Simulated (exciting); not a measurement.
# Core excitons at the Ti K edge of BaTiO3

Wanted: the near-edge spectrum and the bound core excitons at the Ti K edge of BaTiO3.

Method: X-ray absorption, core-level Bethe-Salpeter equation, exchange and statically screened direct term, Tamm-Dancoff, all-electron LAPW+lo PBEsol, in exciting sodium.

The database entry behind the starting cell differs from later determinations by our own check (c/a about 0.6 % short), so it need not match the best structure at ambient conditions.

## 1. Starting point

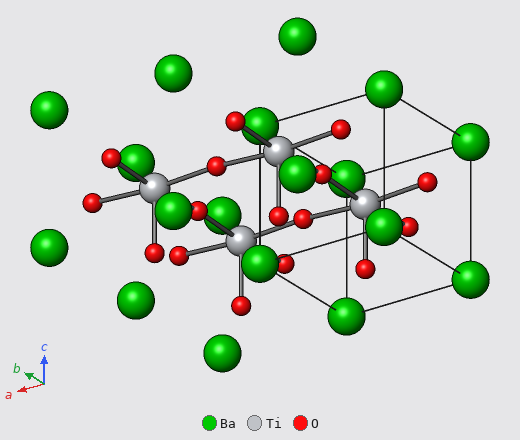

The starting structure, seen from a free direction (barium green, titanium light grey, oxygen red). 2×2×1 cells are drawn. Some periodic images of atoms are drawn too.

Coordinates:

```cif
data_structure
_symmetry_space_group_name_H-M 'P 1'
_symmetry_Int_Tables_number 1
_cell_length_a 3.9998
_cell_length_b 3.9998
_cell_length_c 4.0180
_cell_angle_alpha 90.000
_cell_angle_beta 90.000
_cell_angle_gamma 90.000
_cell_volume 64.28
loop_
_atom_site_label
_atom_site_type_symbol
_atom_site_fract_x
_atom_site_fract_y
_atom_site_fract_z
_atom_site_occupancy
Ba1 Ba 0.00000 0.00000 0.00000 1
Ti2 Ti 0.50000 0.50000 0.49000 1
O3 O 0.00000 0.50000 0.51700 1
O4 O 0.50000 0.00000 0.51700 1
O5 O 0.50000 0.50000 0.01900 1
```

Differences between curves are given as r.m.s. difference over r.m.s. height.

## 2. Ground state

The species files are the program's own, with muffin-tin radii set in the input.

File input.xml:

```
<input>
  <title>BaTiO3</title>
  <structure speciespath="." autormt="false" epslat="1.0e-5">
    <crystal>
      <basevect>7.5585265519 0.0000000000 0.0000000000</basevect>
      <basevect>0.0000000000 7.5585265519 0.0000000000</basevect>
      <basevect>0.0000000000 0.0000000000 7.5929195674</basevect>
    </crystal>
    <species speciesfile="Ba.xml" rmt="2.212">
      <atom coord="0.0000000000 0.0000000000 0.0000000000"/>
    </species>
    <species speciesfile="Ti.xml" rmt="2.011">
      <atom coord="0.5000000000 0.5000000000 0.4900000000"/>
    </species>
    <species speciesfile="O.xml" rmt="1.458">
      <atom coord="0.0000000000 0.5000000000 0.5170000000"/>
      <atom coord="0.5000000000 0.0000000000 0.5170000000"/>
      <atom coord="0.5000000000 0.5000000000 0.0190000000"/>
    </species>
  </structure>
  <groundstate do="fromscratch" xctype="GGA_PBE_SOL" ngridk="4 4 4" rgkmax="7" gmaxvr="14" nempty="8" swidth="0.001" maxscl="100" epsengy="1e-5"/>
</input>
```

Launch:

```
OMP_NUM_THREADS=1 mpirun -n 4 exciting
```

What it wrote:

```text
EXCITING SODIUM started
********************************************************************************
* Ground-state run starting from atomic densities                              *
********************************************************************************
+ Starting initialization                                                      +
 Lattice vectors (cartesian) :
      7.5585265519      0.0000000000      0.0000000000
      0.0000000000      7.5585265519      0.0000000000
      0.0000000000      0.0000000000      7.5929195674
 Reciprocal lattice vectors (cartesian) :
      0.8312711828      0.0000000000      0.0000000000
      0.0000000000      0.8312711828      0.0000000000
      0.0000000000      0.0000000000      0.8275058430
 Unit cell volume                           :     433.7935451456
 Brillouin zone volume                      :       0.5718162850
 Species :    1 (Ba)
     parameters loaded from                 :    Ba.xml
     name                                   :    barium
     nuclear charge                         :     -56.00000000
     electronic charge                      :      56.00000000
     atomic mass                            :  250331.80700000
     muffin-tin radius                      :       2.21200000
     # of radial points in muffin-tin       :     600
     atomic positions (lattice) :
       1 :   0.00000000  0.00000000  0.00000000
 Species :    2 (Ti)
     parameters loaded from                 :    Ti.xml
     name                                   :    titanium
     nuclear charge                         :     -22.00000000
     electronic charge                      :      22.00000000
     atomic mass                            :   87256.20311000
     muffin-tin radius                      :       2.01100000
     # of radial points in muffin-tin       :     350
     atomic positions (lattice) :
       1 :   0.50000000  0.50000000  0.49000000
 Species :    3 (O)
     parameters loaded from                 :    O.xml
     name                                   :    oxygen
     nuclear charge                         :      -8.00000000
     electronic charge                      :       8.00000000
     atomic mass                            :   29165.12203000
     muffin-tin radius                      :       1.45800000
     # of radial points in muffin-tin       :     250
     atomic positions (lattice) :
       1 :   0.00000000  0.50000000  0.51700000
       2 :   0.50000000  0.00000000  0.51700000
       3 :   0.50000000  0.50000000  0.01900000
 Total number of atoms per unit cell        :       5
 Spin treatment                             :    spin-unpolarised
 Number of Bravais lattice symmetries       :      16
 Number of crystal symmetries               :       8
 k-point grid                               :       4    4    4
 Total number of k-points                   :      24
 k-point set is reduced with crystal symmetries
 R^MT_min * |G+k|_max (rgkmax)              :       7.00000000
 Species with R^MT_min                      :       3 (O)
 Maximum |G+k| for APW functions            :       4.80109739
 Maximum |G| for potential and density      :      14.00000000
 G-vector grid sizes                        :      36    36    36
 Total number of G-vectors                  :   20053
 Maximum angular momentum used for
     APW functions                          :       8
     computing H and O matrix elements      :       8
     potential and density                  :       8
     inner part of muffin-tin               :       2
 Total nuclear charge                       :    -102.00000000
 Total electronic charge                    :     102.00000000
 Total core charge                          :      52.00000000
 Total valence charge                       :      50.00000000
 Number of empty states                     :       8
 Total number of valence states             :      34
 Maximum Hamiltonian size                   :     880
 Maximum number of plane-waves              :     840
 Total number of local-orbitals             :      40
 Exchange-correlation type                  :      22
     PBEsol, Phys. Rev. Lett. 100, 136406 (2008)
     Generalised gradient approximation (GGA)
 Smearing scheme                            :    Gaussian
 Smearing width                             :       0.00100000
 Using multisecant Broyden potential mixing
+ Ending initialization                                                        +
********************************************************************************
* Groundstate module started                                                   *
********************************************************************************
 Output level for this task is set to normal
+ Self-consistent loop started                                                 +
 Density and potential initialised from atomic data
+ SCF iteration number :    1                                                  +
 Total energy                               :     -9207.58379251
 _______________________________________________________________
 Fermi energy                               :         0.28946326
 Kinetic energy                             :      9776.57856565
 Coulomb energy                             :    -18722.33846653
 Exchange energy                            :      -256.30483776
 Correlation energy                         :        -5.51905386
 DOS at Fermi energy (states/Ha/cell)       :         0.00000000
 Electron charges :
     core                                   :        52.00000000
     core leakage                           :         0.00034085
     valence                                :        50.00000000
     interstitial                           :         9.60587456
     charge in muffin-tin spheres :
                  atom     1    Ba          :        52.00479035
                  atom     2    Ti          :        18.59315694
                  atom     3     O          :         7.26264820
                  atom     4     O          :         7.26264820
                  atom     5     O          :         7.27088174
     total charge in muffin-tins            :        92.39412544
     total charge                           :       102.00000000
 Estimated fundamental gap                  :         0.21901728
        valence-band maximum at   18      0.5000  0.5000  0.5000
     conduction-band minimum at    1      0.0000  0.0000  0.0000
[... further iterations ...]
| Convergence targets achieved. Performing final SCF iteration                 +
 Total energy                               :     -9214.47073151
 _______________________________________________________________
 Fermi energy                               :         0.31332710
 Kinetic energy                             :      9769.41502165
 Coulomb energy                             :    -18722.56845861
 Exchange energy                            :      -255.77968711
 Correlation energy                         :        -5.53760745
 DOS at Fermi energy (states/Ha/cell)       :         0.00000000
 Electron charges :
     core                                   :        52.00000000
     core leakage                           :         0.00033669
     valence                                :        50.00000000
     interstitial                           :        10.33928574
     charge in muffin-tin spheres :
                  atom     1    Ba          :        52.16905343
                  atom     2    Ti          :        19.43110794
                  atom     3     O          :         6.68553198
                  atom     4     O          :         6.68553198
                  atom     5     O          :         6.68948892
     total charge in muffin-tins            :        91.66071426
     total charge                           :       102.00000000
 Estimated fundamental gap                  :         0.06546981
        valence-band maximum at   18      0.5000  0.5000  0.5000
     conduction-band minimum at    1      0.0000  0.0000  0.0000
+ Self-consistent loop stopped                                                 +
 STATE.OUT is written
********************************************************************************
* Groundstate module stopped                                                   *
********************************************************************************
 Total time spent (seconds)                 :       172.42
| EXCITING SODIUM stopped                                                      =
```

The job ended after 2.9 min (4 MPI ranks of Arm Neoverse V1, shared host).

The mesh shows a gap of 1.78 eV. Core levels (Dirac, from the valence top):

```
atom  level  energy (eV)
  Ti  1s1/2      -4856.0
  Ti  2s1/2       -530.6
  Ti  2p1/2       -442.1
  Ti  2p3/2       -436.3
```

## 3. A richer basis for the empty states

Each species file gets more local orbitals, built from u and its energy derivative at 0.15 Ha and u at 0.9 Ha.

input.xml is that of step 2.

File SPECIES.xml, added lines:

```
<lo l="L">  <!-- L = 0, 1, 2, and 3 from Cs on -->
  <wf matchingOrder="0" trialEnergy="0.1500" searchE="false"/>
  <wf matchingOrder="1" trialEnergy="0.1500" searchE="false"/>
  <wf matchingOrder="0" trialEnergy="0.9000" searchE="false"/>
</lo>
```

Launch:

```
OMP_NUM_THREADS=1 mpirun -n 4 exciting
```

What it wrote:

```text
EXCITING SODIUM started
********************************************************************************
* Ground-state run starting from atomic densities                              *
********************************************************************************
+ Starting initialization                                                      +
[... lattice and species ...]
 Spin treatment                             :    spin-unpolarised
 Number of Bravais lattice symmetries       :      16
[...]
valence-band maximum at   18      0.5000  0.5000  0.5000
     conduction-band minimum at    1      0.0000  0.0000  0.0000
+ Self-consistent loop stopped                                                 +
 STATE.OUT is written
********************************************************************************
* Groundstate module stopped                                                   *
********************************************************************************
 Total time spent (seconds)                 :       175.10
| EXCITING SODIUM stopped                                                      =
[key lines of the parts left out:]
Total energy                               :     -9214.47213477
Fermi energy                               :         0.31385822
```

The job ended after 3 min (4 MPI ranks).

Against the first ground state the total energy moves by -8 meV an atom and the gap by 0.00 eV.

(Continued in part 2 of 3.)

[Banner, clock and machine lines of the logs are left out without a mark of their own.]

[Logs are printed without paths, hosts, clocks, repeated set-up lines and the standing remarks that a program may print on its own settings, such as how far it seeks lower states.]

[Hosts, paths, dates, database ids (printed as entryN), source tags and the programs' standing remarks are cut or masked in the printed files.]
